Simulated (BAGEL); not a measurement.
# B3LYP/def2-SVP (density fitting with cc-pvqz-jkfit) run of C3H7Cl (2-chloropropane)

What is the energy change on altering one bond length of C3H7Cl (2-chloropropane) at B3LYP/def2-SVP (density fitting with cc-pvqz-jkfit)? 

The calculation is run with BAGEL 1.2.2.

**The experiment to reproduce.**

From NIST CCCBDB, for the gas: dipole moment 2.17 D.

How close the calculation comes is told below.

## Step 1: The structure to begin with

C3H7Cl: 11 atoms, total charge 0, spin state singlet. SMILES: `CC(C)Cl`. The shape is that of a PBE0-D4/def2-TZVP optimisation.

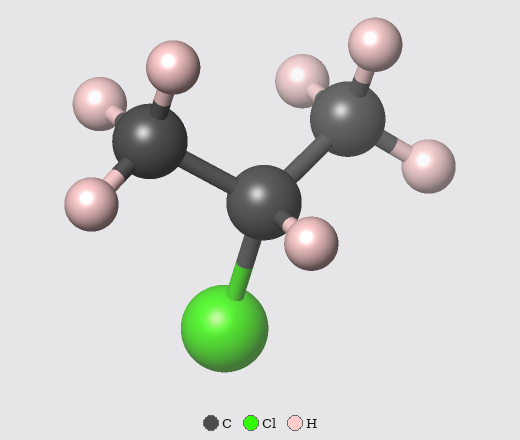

The structure, seen from a chosen angle (carbon dark grey, chlorine green, hydrogen pink).

## Step 2: The energy at B3LYP/def2-SVP (density fitting with cc-pvqz-jkfit)

input.json

```json
{ "bagel": [

{
  "title": "molecule",
  "basis": "svp",
  "df_basis": "cc-pvqz-jkfit",
  "angstrom": "true",
  "geometry": [
    { "atom": "C", "xyz": [      -0.494030,       0.970550,      -0.693980 ] },
    { "atom": "C", "xyz": [      -0.015960,      -0.424850,      -0.369000 ] },
    { "atom": "C", "xyz": [       0.644880,      -0.530530,       0.985040 ] },
    { "atom": "Cl", "xyz": [      -1.413890,      -1.562940,      -0.438200 ] },
    { "atom": "H", "xyz": [      -0.973170,       1.006920,      -1.672700 ] },
    { "atom": "H", "xyz": [      -1.210260,       1.315480,       0.054760 ] },
    { "atom": "H", "xyz": [       0.357330,       1.657460,      -0.698590 ] },
    { "atom": "H", "xyz": [       0.660070,      -0.782640,      -1.147440 ] },
    { "atom": "H", "xyz": [       1.520850,       0.123950,       1.017020 ] },
    { "atom": "H", "xyz": [      -0.044130,      -0.221820,       1.774050 ] },
    { "atom": "H", "xyz": [       0.968310,      -1.551590,       1.189050 ] }
  ]
},

{
  "title": "ks",
  "xc_func": "b3lyp"
},

{
  "title": "print",
  "file": "orbitals.molden",
  "orbitals": "true"
}

]}
```

Command:

```console
$ BAGEL_NUM_THREADS=1 BAGEL input.json > input.out
```

Output:

```text
* using 1 threads per process

  ===============================================================
  ===============================================================

  *** Geometry ***

  { "atom" : "C", "xyz" : [     -0.933581,      1.834074,     -1.311432 ] },
  { "atom" : "C", "xyz" : [     -0.030160,     -0.802850,     -0.697309 ] },
  { "atom" : "C", "xyz" : [      1.218647,     -1.002556,      1.861456 ] },
  { "atom" : "Cl", "xyz" : [     -2.671865,     -2.953529,     -0.828078 ] },
  { "atom" : "H", "xyz" : [     -1.839025,      1.902803,     -3.160945 ] },
  { "atom" : "H", "xyz" : [     -2.287060,      2.485897,      0.103481 ] },
  { "atom" : "H", "xyz" : [      0.675256,      3.132145,     -1.320144 ] },
  { "atom" : "H", "xyz" : [      1.247352,     -1.478975,     -2.168347 ] },
  { "atom" : "H", "xyz" : [      2.873990,      0.234232,      1.921889 ] },
  { "atom" : "H", "xyz" : [     -0.083394,     -0.419179,      3.352469 ] },
  { "atom" : "H", "xyz" : [      1.829841,     -2.932080,      2.246979 ] },

  Number of auxiliary basis functions:      823

  Since a DF basis is specified, we compute 2- and 3-index integrals:
    o Being stored without compression. Storage requirement is 0.059 GB

  Number of basis functions:       95
  Number of electrons      :       42

    * METHOD: MOLECULE                             0.76

  *** Kohn-Sham DFT ***

    * Removing 22110 points whose weight is below 1.00e-10
    * Grid points: 141856

  === Nuclear Repulsion ===
   166.6898408996

       - DIIS with orbital gradients will be used.

  === KS iteration (b3lyp / svp) ===
      0       -510.13224490          0.10552277           0.63
      1       -419.48952749          0.19199605           0.59
      2       -488.37299365          0.08229376           0.62
      3       -546.04517038          0.14619683           0.59
      4       -553.28973828          0.12691233           0.61
      5       -553.01641610          0.13018639           0.59
      6       -553.26864711          0.12846498           0.65
      7       -551.29897050          0.13451787           0.59
      8       -489.87562555          0.10857832           0.59
      9       -558.83539037          0.11432168           0.64
     10       -559.98449986          0.11032339           0.60
     11       -560.15342664          0.10767422           0.58
     12       -559.87989261          0.10826598           0.58
     13       -560.74131105          0.10441769           0.58
     14       -489.53517215          0.11735438           0.59
     15       -563.31738445          0.09315014           0.61
     16       -563.28256269          0.09735689           0.60
     17       -563.21106550          0.09588915           0.59
     18       -563.08578569          0.09611045           0.59
     19       -562.93165869          0.09240497           0.59
     20       -490.27215758          0.12177357           0.60
     21       -564.91483334          0.08399376           0.59
     22       -571.04299330          0.06799438           0.60
     23       -577.85966379          0.02832934           0.62
     24       -578.28719879          0.01638524           0.61
     25       -578.44686612          0.01114711           0.59
     26       -578.51585864          0.00343975           0.60
     27       -578.52495482          0.00082872           0.60
     28       -578.52520759          0.00048088           0.60
     29       -578.52533386          0.00006879           0.59
     30       -578.52533628          0.00001718           0.59
     31       -578.52533642          0.00000644           0.60
     32       -578.52533644          0.00000249           0.60
     33       -578.52533644          0.00000059           0.59
     34       -578.52533644          0.00000019           0.61
     35       -578.52533644          0.00000005           0.59
     36       -578.52533644          0.00000002           0.59
     37       -578.52533644          0.00000001           0.60
    * SCF iteration converged.

    * Permanent dipole moment:
           (   -0.575747,    -0.491027,    -0.048401) a.u.

    * METHOD: KS                                  23.59

    * METHOD: PRINT                                0.02

  ===============================================================
```

Wall time 25 s (1 thread of Arm Neoverse V2, shared host); peak memory 0.62 GiB.

## Step 3: The distorted shape, same level

input.json

```json
{ "bagel": [

{
  "title": "molecule",
  "basis": "svp",
  "df_basis": "cc-pvqz-jkfit",
  "angstrom": true,
  "geometry": [
    { "atom": "C", "xyz": [    0.080939,    0.926906,    0.480487 ] },
    { "atom": "C", "xyz": [    0.559009,   -0.468494,    0.805467 ] },
    { "atom": "C", "xyz": [    1.219849,   -0.574174,    2.159507 ] },
    { "atom": "Cl", "xyz": [   -0.838921,   -1.606584,    0.736267 ] },
    { "atom": "H", "xyz": [   -0.973170,    1.006920,   -1.672700 ] },
    { "atom": "H", "xyz": [   -0.635291,    1.271836,    1.229227 ] },
    { "atom": "H", "xyz": [    0.932299,    1.613816,    0.475877 ] },
    { "atom": "H", "xyz": [    1.235039,   -0.826284,    0.027027 ] },
    { "atom": "H", "xyz": [    2.095819,    0.080306,    2.191487 ] },
    { "atom": "H", "xyz": [    0.530839,   -0.265464,    2.948517 ] },
    { "atom": "H", "xyz": [    1.543279,   -1.595234,    2.363517 ] }
  ]
},
{ "title": "ks", "xc_func": "b3lyp" },
{ "title": "print", "file": "orbitals.molden", "orbitals": true }

]}
```

Command:

```console
$ BAGEL_NUM_THREADS=1 BAGEL input.json > input.out
```

Output:

```text
* using 1 threads per process

  ===============================================================
  ===============================================================

  *** Geometry ***

  { "atom" : "C", "xyz" : [      0.152953,      1.751598,      0.907989 ] },
  { "atom" : "C", "xyz" : [      1.056374,     -0.885325,      1.522112 ] },
  { "atom" : "C", "xyz" : [      2.305181,     -1.085032,      4.080877 ] },
  { "atom" : "Cl", "xyz" : [     -1.585331,     -3.036004,      1.391343 ] },
  { "atom" : "H", "xyz" : [     -1.839025,      1.902803,     -3.160945 ] },
  { "atom" : "H", "xyz" : [     -1.200526,      2.403422,      2.322902 ] },
  { "atom" : "H", "xyz" : [      1.761790,      3.049670,      0.899277 ] },
  { "atom" : "H", "xyz" : [      2.333885,     -1.561450,      0.051074 ] },
  { "atom" : "H", "xyz" : [      3.960524,      0.151756,      4.141310 ] },
  { "atom" : "H", "xyz" : [      1.003140,     -0.501654,      5.571890 ] },
  { "atom" : "H", "xyz" : [      2.916375,     -3.014555,      4.466400 ] },

  Number of auxiliary basis functions:      823

  Since a DF basis is specified, we compute 2- and 3-index integrals:
    o Being stored without compression. Storage requirement is 0.059 GB

  Number of basis functions:       95
  Number of electrons      :       42

    * METHOD: MOLECULE                             0.77

  *** Kohn-Sham DFT ***

    * Removing 20949 points whose weight is below 1.00e-10
    * Grid points: 143017

  === Nuclear Repulsion ===
   163.3901333289

       - DIIS with orbital gradients will be used.

  === KS iteration (b3lyp / svp) ===
      0       -510.94192341          0.10397322           0.64
      1       -417.40847124          0.18649034           0.60
      2       -489.65131837          0.08098025           0.63
      3       -545.18561156          0.14260970           0.60
      4       -553.00255848          0.12167270           0.61
      5       -552.41510695          0.12648658           0.59
      6       -552.38992961          0.12601269           0.60
      7       -551.14758102          0.12804320           0.60
      8       -491.60621485          0.10841751           0.69
      9       -562.54839677          0.09314130           0.61
     10       -561.09776240          0.09772866           0.59
     11       -562.08943897          0.09856369           0.61
     12       -563.77525191          0.08950108           0.60
     13       -561.73872998          0.09545894           0.59
     14       -491.76740884          0.11952180           0.59
     15       -565.54170578          0.08215146           0.60
     16       -565.42617105          0.09061516           0.59
     17       -566.73284939          0.08320196           0.67
     18       -566.57051117          0.08271465           0.61
     19       -567.13848098          0.07973395           0.59
     20       -492.42713325          0.13134317           0.59
     21       -572.97396873          0.05555234           0.59
     22       -577.91721402          0.01906589           0.59
     23       -577.20964713          0.02901116           0.60
     24       -578.19626464          0.01359816           0.60
     25       -578.28993583          0.00795947           0.61
     26       -578.34435426          0.00262807           0.61
     27       -578.34875316          0.00114123           0.60
     28       -578.34960063          0.00023648           0.58
     29       -578.34961142          0.00014486           0.58
     30       -578.34963046          0.00002954           0.59
     31       -578.34963067          0.00001592           0.58
     32       -578.34963087          0.00000501           0.58
     33       -578.34963091          0.00000047           0.58
     34       -578.34963091          0.00000020           0.58
     35       -578.34963091          0.00000009           0.58
     36       -578.34963091          0.00000008           0.58
     37       -578.34963091          0.00000002           0.58
     38       -578.34963091          0.00000001           0.58
    * SCF iteration converged.

    * Permanent dipole moment:
           (   -0.869414,    -0.302742,    -0.639864) a.u.

    * METHOD: KS                                  24.21

    * METHOD: PRINT                                0.02

  ===============================================================
```

It took 26 s on 1 thread of Arm Neoverse V2, shared host; peak memory 0.62 GiB.

## Step 4: Outcome

Level: B3LYP/def2-SVP (density fitting with cc-pvqz-jkfit).

```
                                                         quantity          value
                                        first shape: total energy  -578.52534 Eh
                                       first shape: dipole moment         1.93 D
                                         first shape: HOMO energy       -7.73 eV
                                         first shape: LUMO energy        1.15 eV
                                       first shape: HOMO–LUMO gap        8.88 eV
                                    distorted shape: total energy  -578.34963 Eh
                                   distorted shape: dipole moment         2.85 D
                                     distorted shape: HOMO energy       -7.02 eV
                                     distorted shape: LUMO energy       -3.30 eV
                                   distorted shape: HOMO–LUMO gap        3.72 eV
energy change with the C1–H5 bond stretched from 1.090 to 2.399 Å       4.781 eV
```

**Reading.** One bond (distorted shape) is far stretched, which a spin-restricted single reference describes badly; a broken-symmetry solution may lie lower. With the C1–H5 bond stretched from 1.090 to 2.399 Å the energy rises by 4.78 eV (461 kJ/mol). The first shape isn't relaxed at this level, so the change isn't measured from a minimum. A restricted reference can't describe the breaking bond well at this length. The measured dipole moment is 2.17 D (NIST CCCBDB); the computed value is 0.24 D (11 %) too low.
